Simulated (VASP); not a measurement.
# Ga₃Ir: crystal structure

Ga₃Ir, tetragonal, space group P4₂/mnm (No. 136); a = 6.506 Å and c = 6.574 Å. Cell and atoms were relaxed with r²SCAN with rVV10 dispersion in VASP.

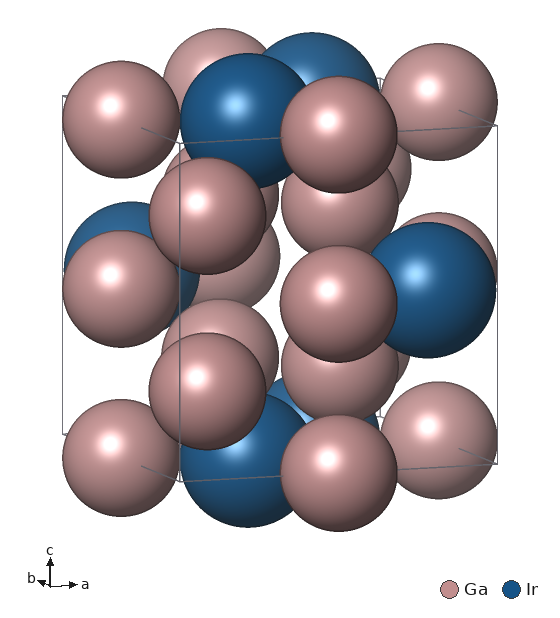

Balls are drawn so that nearest neighbours touch.

Of the 12 Ga atoms in the cell, 4 have two Ir neighbours, 2.45 Å away, in a straight line. The other 8 have three Ir and one Ga neighbours, one at 2.45 Å and three at 2.53–2.58 Å. Around each Ir lie eight Ga and one Ir, eight at 2.45–2.58 Å and one at 2.94 Å.

With 4 formula units in a cell of 278.3 Å³ the density is 9.58 g/cm³.

Measured cost: 21 min on 8 MPI ranks of Intel Xeon Platinum 8488C (Sapphire Rapids), shared host (VASP, cell relaxation, r2SCAN+rVV10, Ga3Ir, 16 atoms, k-mesh 4×4×4, cutoff 400 eV).
